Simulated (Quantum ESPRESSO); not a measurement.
**Fields calculation, with input and output: PtS$_{2}$ (part 1 of 3)**

The run: fields calculation of PtS$_{2}$ (P-3m1, 3 atoms in the cell). Method and program: Kohn-Sham DFT of a periodic cell, SCAN with D3(BJ), DFT+U, SPMS 1.0 PBE, no spin polarisation (Quantum ESPRESSO 7.5).

The structure derives from an entry of the Crystallography Open Database.

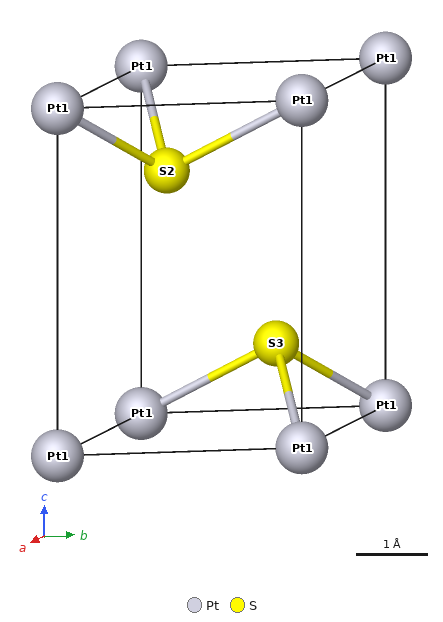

Fig. 1: The structure (ball-and-stick view of the cell of the calculation, seen slightly off an axis; atoms are numbered from 1 in the order of the input). Near neighbours in the crystal (not all of them lie inside the picture): Pt has 6 S at 2.34 Å; S has 3 Pt at 2.34 Å.

## The input
```
&CONTROL
  calculation = 'scf'
  prefix = 'pwscf'
  outdir = './tmp'
  pseudo_dir = './pseudo'
  tprnfor = .true.
  tstress = .true.
  disk_io = 'low'
/
&SYSTEM
  ibrav = 0
  nat = 3
  ntyp = 2
  ecutwfc = 70
  nbnd = 25
  input_dft = 'scan'
  occupations = 'smearing'
  smearing = 'fd'
  degauss = 0.00734986
  vdw_corr = 'grimme-d3'
  dftd3_version = 4
  starting_ns_eigenvalue(1,1,1) = 1
  starting_ns_eigenvalue(2,1,1) = 1
  starting_ns_eigenvalue(3,1,1) = 0
  starting_ns_eigenvalue(4,1,1) = 1
  starting_ns_eigenvalue(5,1,1) = 1
  nosym = .true.
/
&ELECTRONS
  conv_thr = 1d-08
  electron_maxstep = 120
  mixing_beta = 0.3
/
ATOMIC_SPECIES
Pt   195.0840 78_Pt_18_2.2_2.4_pbe_n_v1.0.upf
S     32.0600 16_S_6_1.8_1.9_pbe_n_v1.0.upf
CELL_PARAMETERS bohr
   6.6956776048    0.0000000000    0.0000000000
  -3.3478388024    5.7986269013    0.0000000000
   0.0000000000    0.0000000000    9.5219519968
ATOMIC_POSITIONS bohr
Pt     0.0000000000    0.0000000000    0.0000000000
S      3.3478388027    1.9328756336    7.3604688935
S     -0.0000000003    3.8657512677    2.1614831033
K_POINTS automatic
6 6 4 0 0 0
HUBBARD {ortho-atomic}
U Pt-5d 4.5
```

## File pp_density.in
```
&INPUTPP
  prefix = 'pwscf'
  outdir = './tmp'
  filplot = 'density.dat'
  plot_num = 0
/
&PLOT
  nfile = 1
  filepp(1) = 'density.dat'
  iflag = 3
  output_format = 6
  fileout = 'density.cube'
/
```

## File pp_potential.in
```
&INPUTPP
  prefix = 'pwscf'
  outdir = './tmp'
  filplot = 'potential.dat'
  plot_num = 11
/
&PLOT
  nfile = 1
  filepp(1) = 'potential.dat'
  iflag = 3
  output_format = 6
  fileout = 'potential.cube'
/
```

## File pp_elf.in
```
&INPUTPP
  prefix = 'pwscf'
  outdir = './tmp'
  filplot = 'elf.dat'
  plot_num = 8
/
&PLOT
  nfile = 1
  filepp(1) = 'elf.dat'
  iflag = 3
  output_format = 6
  fileout = 'elf.cube'
/
```

## File pp_potential_ks.in
```
&INPUTPP
  prefix = 'pwscf'
  outdir = './tmp'
  filplot = 'potential_ks.dat'
  plot_num = 1
/
&PLOT
  nfile = 1
  filepp(1) = 'potential_ks.dat'
  iflag = 3
  output_format = 6
  fileout = 'potential_ks.cube'
/
```

Hardware: 1 thread of Arm Neoverse V1, 24 GiB of memory available, shared host.

Launched with:
```bash
OMP_NUM_THREADS=1 pw.x -in pw.in > pw.out
OMP_NUM_THREADS=1 pp.x -in pp_density.in > pp_density.out
OMP_NUM_THREADS=1 pp.x -in pp_potential.in > pp_potential.out
OMP_NUM_THREADS=1 pp.x -in pp_elf.in > pp_elf.out
OMP_NUM_THREADS=1 pp.x -in pp_potential_ks.in > pp_potential_ks.out
```

## The program's output
```
This program is part of the open-source Quantum ESPRESSO suite
     for quantum simulation of materials; please cite
         "P. Giannozzi et al., J. Phys.:Condens. Matter 21 395502 (2009);
         "P. Giannozzi et al., J. Phys.:Condens. Matter 29 465901 (2017);
         "P. Giannozzi et al., J. Chem. Phys. 152 154105 (2020);
          URL
     in publications or presentations arising from this work. More details at

     IMPORTANT: XC functional enforced from input :
     Exchange-correlation= SCAN
                           (   0   0   0   0   0 263 267)
     Any further DFT definition will be discarded
     Please, verify this is what you really want

     Message from routine setup :
     BEWARE: nonlinear core correction is not consistent with meta-GGA

     G-vector sticks info
     --------------------
     sticks:   dense  smooth     PW     G-vecs:    dense   smooth      PW
     Sum         859     859    265                29193    29193    5117

     Using Slab Decomposition

     bravais-lattice index     =            0
     lattice parameter (alat)  =       6.6957  a.u.
     unit-cell volume          =     369.6968 (a.u.)^3
     number of atoms/cell      =            3
     number of atomic types    =            2
     number of electrons       =        30.00
     number of Kohn-Sham states=           25
     kinetic-energy cutoff     =      70.0000  Ry
     charge density cutoff     =     280.0000  Ry
     scf convergence threshold =      1.0E-08
     mixing beta               =       0.3000
     number of iterations used =            8  plain     mixing
     Exchange-correlation= SCAN
                           (   0   0   0   0   0 263 267)
     Hubbard projectors: ortho-atomic
     Hubbard parameters of DFT+U (Dudarev formulation) in eV:
     U(Pt-5d) =  4.5000

     Internal variables: lda_plus_u =T, lda_plus_u_kind = 0

     Internal variables: orbital_resolved =F, hub_pot_fix =F, apply_U = F

     celldm(1)=   6.695678  celldm(2)=   0.000000  celldm(3)=   0.000000
     celldm(4)=   0.000000  celldm(5)=   0.000000  celldm(6)=   0.000000

     crystal axes: (cart. coord. in units of alat)
               a(1) = (   1.000000   0.000000   0.000000 )
               a(2) = (  -0.500000   0.866025   0.000000 )
               a(3) = (   0.000000   0.000000   1.422104 )

     reciprocal axes: (cart. coord. in units 2 pi/alat)
               b(1) = (  1.000000  0.577350 -0.000000 )
               b(2) = (  0.000000  1.154701  0.000000 )
               b(3) = (  0.000000 -0.000000  0.703183 )

     PseudoPot. # 1 for Pt read from file:
     78_Pt_18_2.2_2.4_pbe_n_v1.0.upf
     Pseudo is Norm-conserving + core correction, Zval = 18.0
     Generated using ONCVPSP code by D. R. Hamann
     Using radial grid of 1376 points,  8 beta functions with:
                l(1) =   0
                l(2) =   0
                l(3) =   1
                l(4) =   1
                l(5) =   2
                l(6) =   2
                l(7) =   3
                l(8) =   3

     PseudoPot. # 2 for S  read from file:
     16_S_6_1.8_1.9_pbe_n_v1.0.upf
     Pseudo is Norm-conserving + core correction, Zval =  6.0
     Generated using ONCVPSP code by D. R. Hamann
     Using radial grid of 1148 points,  6 beta functions with:
                l(1) =   0
                l(2) =   0
                l(3) =   1
                l(4) =   1
                l(5) =   2
                l(6) =   2

     atomic species   valence    mass     pseudopotential
     Pt               18.00   195.08400     Pt( 1.00)
     S                 6.00    32.06000     S ( 1.00)

     No symmetry found

   Cartesian axes

     site n.     atom                  positions (alat units)
         1        Pt     tau(   1) = (   0.0000000   0.0000000   0.0000000  )
         2        S      tau(   2) = (   0.5000000   0.2886751   1.0992866  )
         3        S      tau(   3) = (  -0.0000000   0.5773503   0.3228177  )

     --------------------------------------------
     DFT-D3 Dispersion Correction (3-body terms):
     --------------------------------------------
       Reference C6 values for interpolation:

         atom   Coordination number   C6
         S          0.000           268.01
         S          0.995           261.99
         S          1.990           251.62
         Pt         0.000           782.29
         Pt         1.919           692.72
         Pt         6.667           673.75

       Values used:

         atom   Coordination number  R0_AB[au]  C6      C8
         Pt         6.349            3.168    673.75  70061.90
         S          3.627            3.128    251.62  12327.25
         S          3.627            3.128    251.62  12327.25

         Molecular C6 ( Ry / a.u.^6 ) =      3322.79

     number of k points=    76  Fermi-Dirac smearing, width (Ry)=  0.0073
                       cart. coord. in units 2pi/alat
        k(    1) = (   0.0000000   0.0000000   0.0000000), wk =   0.0138889
        k(    2) = (   0.0000000   0.0000000   0.1757958), wk =   0.0277778
        k(    3) = (   0.0000000   0.0000000  -0.3515916), wk =   0.0138889
        k(    4) = (   0.0000000   0.1924501   0.0000000), wk =   0.0277778
        k(    5) = (   0.0000000   0.1924501   0.1757958), wk =   0.0277778
        k(    6) = (   0.0000000   0.1924501  -0.3515916), wk =   0.0277778
        k(    7) = (   0.0000000   0.1924501  -0.1757958), wk =   0.0277778
        k(    8) = (   0.0000000   0.3849002   0.0000000), wk =   0.0277778
        k(    9) = (   0.0000000   0.3849002   0.1757958), wk =   0.0277778
        k(   10) = (   0.0000000   0.3849002  -0.3515916), wk =   0.0277778
        k(   11) = (   0.0000000   0.3849002  -0.1757958), wk =   0.0277778
        k(   12) = (   0.0000000  -0.5773503   0.0000000), wk =   0.0138889
        k(   13) = (   0.0000000  -0.5773503   0.1757958), wk =   0.0277778
        k(   14) = (   0.0000000  -0.5773503  -0.3515916), wk =   0.0138889
        k(   15) = (   0.1666667   0.0962250   0.0000000), wk =   0.0277778
        k(   16) = (   0.1666667   0.0962250   0.1757958), wk =   0.0277778
        k(   17) = (   0.1666667   0.0962250  -0.3515916), wk =   0.0277778
        k(   18) = (   0.1666667   0.0962250  -0.1757958), wk =   0.0277778
        k(   19) = (   0.1666667   0.2886751   0.0000000), wk =   0.0277778
        k(   20) = (   0.1666667   0.2886751   0.1757958), wk =   0.0277778
        k(   21) = (   0.1666667   0.2886751  -0.3515916), wk =   0.0277778
        k(   22) = (   0.1666667   0.2886751  -0.1757958), wk =   0.0277778
        k(   23) = (   0.1666667   0.4811252   0.0000000), wk =   0.0277778
        k(   24) = (   0.1666667   0.4811252   0.1757958), wk =   0.0277778
        k(   25) = (   0.1666667   0.4811252  -0.3515916), wk =   0.0277778
        k(   26) = (   0.1666667   0.4811252  -0.1757958), wk =   0.0277778
        k(   27) = (   0.1666667  -0.4811252   0.0000000), wk =   0.0277778
        k(   28) = (   0.1666667  -0.4811252   0.1757958), wk =   0.0277778
        k(   29) = (   0.1666667  -0.4811252  -0.3515916), wk =   0.0277778
        k(   30) = (   0.1666667  -0.4811252  -0.1757958), wk =   0.0277778
        k(   31) = (   0.1666667  -0.2886751   0.0000000), wk =   0.0277778
        k(   32) = (   0.1666667  -0.2886751   0.1757958), wk =   0.0277778
        k(   33) = (   0.1666667  -0.2886751  -0.3515916), wk =   0.0277778
        k(   34) = (   0.1666667  -0.2886751  -0.1757958), wk =   0.0277778
        k(   35) = (   0.1666667  -0.0962250   0.0000000), wk =   0.0277778
        k(   36) = (   0.1666667  -0.0962250   0.1757958), wk =   0.0277778
        k(   37) = (   0.1666667  -0.0962250  -0.3515916), wk =   0.0277778
        k(   38) = (   0.1666667  -0.0962250  -0.1757958), wk =   0.0277778
        k(   39) = (   0.3333333   0.1924501   0.0000000), wk =   0.0277778
        k(   40) = (   0.3333333   0.1924501   0.1757958), wk =   0.0277778
        k(   41) = (   0.3333333   0.1924501  -0.3515916), wk =   0.0277778
        k(   42) = (   0.3333333   0.1924501  -0.1757958), wk =   0.0277778
        k(   43) = (   0.3333333   0.3849002   0.0000000), wk =   0.0277778
        k(   44) = (   0.3333333   0.3849002   0.1757958), wk =   0.0277778
        k(   45) = (   0.3333333   0.3849002  -0.3515916), wk =   0.0277778
        k(   46) = (   0.3333333   0.3849002  -0.1757958), wk =   0.0277778
        k(   47) = (   0.3333333   0.5773503   0.0000000), wk =   0.0277778
        k(   48) = (   0.3333333   0.5773503   0.1757958), wk =   0.0277778
        k(   49) = (   0.3333333   0.5773503  -0.3515916), wk =   0.0277778
        k(   50) = (   0.3333333   0.5773503  -0.1757958), wk =   0.0277778
        k(   51) = (   0.3333333  -0.3849002   0.0000000), wk =   0.0277778
        k(   52) = (   0.3333333  -0.3849002   0.1757958), wk =   0.0277778
        k(   53) = (   0.3333333  -0.3849002  -0.3515916), wk =   0.0277778
        k(   54) = (   0.3333333  -0.3849002  -0.1757958), wk =   0.0277778
        k(   55) = (   0.3333333  -0.1924501   0.0000000), wk =   0.0277778
        k(   56) = (   0.3333333  -0.1924501   0.1757958), wk =   0.0277778
        k(   57) = (   0.3333333  -0.1924501  -0.3515916), wk =   0.0277778
        k(   58) = (   0.3333333  -0.1924501  -0.1757958), wk =   0.0277778
        k(   59) = (   0.3333333   0.0000000   0.0000000), wk =   0.0277778
        k(   60) = (   0.3333333   0.0000000   0.1757958), wk =   0.0277778
        k(   61) = (   0.3333333   0.0000000  -0.3515916), wk =   0.0277778
        k(   62) = (   0.3333333   0.0000000  -0.1757958), wk =   0.0277778
        k(   63) = (  -0.5000000  -0.2886751   0.0000000), wk =   0.0138889
        k(   64) = (  -0.5000000  -0.2886751   0.1757958), wk =   0.0277778
        k(   65) = (  -0.5000000  -0.2886751  -0.3515916), wk =   0.0138889
        k(   66) = (  -0.5000000  -0.0962250   0.0000000), wk =   0.0277778
        k(   67) = (  -0.5000000  -0.0962250   0.1757958), wk =   0.0277778
        k(   68) = (  -0.5000000  -0.0962250  -0.3515916), wk =   0.0277778
        k(   69) = (  -0.5000000  -0.0962250  -0.1757958), wk =   0.0277778
        k(   70) = (  -0.5000000   0.0962250   0.0000000), wk =   0.0277778
        k(   71) = (  -0.5000000   0.0962250   0.1757958), wk =   0.0277778
        k(   72) = (  -0.5000000   0.0962250  -0.3515916), wk =   0.0277778
        k(   73) = (  -0.5000000   0.0962250  -0.1757958), wk =   0.0277778
        k(   74) = (  -0.5000000  -0.8660254   0.0000000), wk =   0.0138889
        k(   75) = (  -0.5000000  -0.8660254   0.1757958), wk =   0.0277778
        k(   76) = (  -0.5000000  -0.8660254  -0.3515916), wk =   0.0138889

     Dense  grid:    29193 G-vectors     FFT dimensions: (  36,  36,  54)

     WARNING: libxc functional with ID  263 depends
      on external parameters: check the user_guide of
      QE if you need to modify them or to check their
      default values.

     Initial potential from superposition of free atoms

     starting charge      29.9998, renormalised to      30.0000

     STARTING HUBBARD OCCUPATIONS:

     =================== HUBBARD OCCUPATIONS ===================
     ------------------------ ATOM    1 ------------------------
     Tr[ns(  1)] =   9.00000
     eigenvalues:
       0.900  0.900  0.900  0.900  0.900
     eigenvectors (columns):
       1.000  0.000  0.000  0.000  0.000
       0.000  1.000  0.000  0.000  0.000
       0.000  0.000  1.000  0.000  0.000
       0.000  0.000  0.000  1.000  0.000
       0.000  0.000  0.000  0.000  1.000
     occupation matrix ns (before diag.):
       0.900  0.000  0.000  0.000  0.000
       0.000  0.900  0.000  0.000  0.000
       0.000  0.000  0.900  0.000  0.000
       0.000  0.000  0.000  0.900  0.000
       0.000  0.000  0.000  0.000  0.900

     Number of occupied Hubbard levels =    9.0000

     Atomic wfc used for Hubbard projectors are orthogonalized

     Starting wfcs are   18 randomized atomic wfcs +    7 random wfcs

     Self-consistent Calculation

     iteration #  1     ecut=    70.00 Ry     beta= 0.30
     Davidson diagonalization with overlap
     ethr =  1.00E-02,  avg # of iterations =  6.9

     =================== HUBBARD OCCUPATIONS ===================
     ------------------------ ATOM    1 ------------------------
     Tr[ns(  1)] =   8.22203
     eigenvalues:
       0.622  0.622  0.954  0.954  0.957
     eigenvectors (columns):
      -0.000  0.000 -0.001  0.000  1.000
      -0.723 -0.307 -0.558  0.267 -0.001
       0.307 -0.723 -0.267 -0.558 -0.000
       0.242 -0.569  0.339  0.709  0.000
      -0.569 -0.242  0.709 -0.339  0.001
     occupation matrix ns (before diag.):
       0.957 -0.000  0.000  0.000  0.000
      -0.000  0.749  0.000  0.000 -0.161
       0.000  0.000  0.749 -0.161  0.000
       0.000  0.000 -0.161  0.828 -0.000
       0.000 -0.161  0.000 -0.000  0.828

     Number of occupied Hubbard levels =    8.2220

     WARNING!!! Modifying starting ns matrices according to input values

     =================== HUBBARD OCCUPATIONS ===================
     ------------------------ ATOM    1 ------------------------
     Tr[ns(  1)] =   8.00000
     eigenvalues:
      -0.000  1.000  1.000  1.000  1.000
     eigenvectors (columns):
       0.001  0.445  0.894 -0.001  0.056
       0.558  0.154 -0.041 -0.561 -0.591
       0.267 -0.799  0.380 -0.268  0.271
      -0.339 -0.374  0.234  0.341 -0.758
      -0.709  0.000  0.000 -0.705  0.000
     occupation matrix ns (before diag.):
       1.000 -0.000 -0.000  0.000  0.001
      -0.000  0.689 -0.149  0.189  0.395
      -0.000 -0.149  0.929  0.091  0.189
       0.000  0.189  0.091  0.885 -0.241
       0.001  0.395  0.189 -0.241  0.497

     Number of occupied Hubbard levels =    8.0000

     total energy              =    -278.32158538 Ry
     estimated scf accuracy    <      15.75720708 Ry

     iteration #  2     ecut=    70.00 Ry     beta= 0.30
     Davidson diagonalization with overlap
     ethr =  1.00E-02,  avg # of iterations =  1.0

     total energy              =    -278.09745260 Ry
     estimated scf accuracy    <       5.32734974 Ry

     iteration #  3     ecut=    70.00 Ry     beta= 0.30
     Davidson diagonalization with overlap
     ethr =  1.00E-02,  avg # of iterations =  1.0

     total energy              =    -278.20060174 Ry
     estimated scf accuracy    <       1.45055372 Ry

     iteration #  4     ecut=    70.00 Ry     beta= 0.30
     Davidson diagonalization with overlap
     ethr =  4.84E-03,  avg # of iterations =  1.0

     total energy              =    -278.21695428 Ry
     estimated scf accuracy    <       0.02119857 Ry
```

Timing: the Quantum ESPRESSO run behind this (3 atoms in its input) took 7.2 min on one thread of Arm Neoverse V1. The machine was shared, so the time is rough.
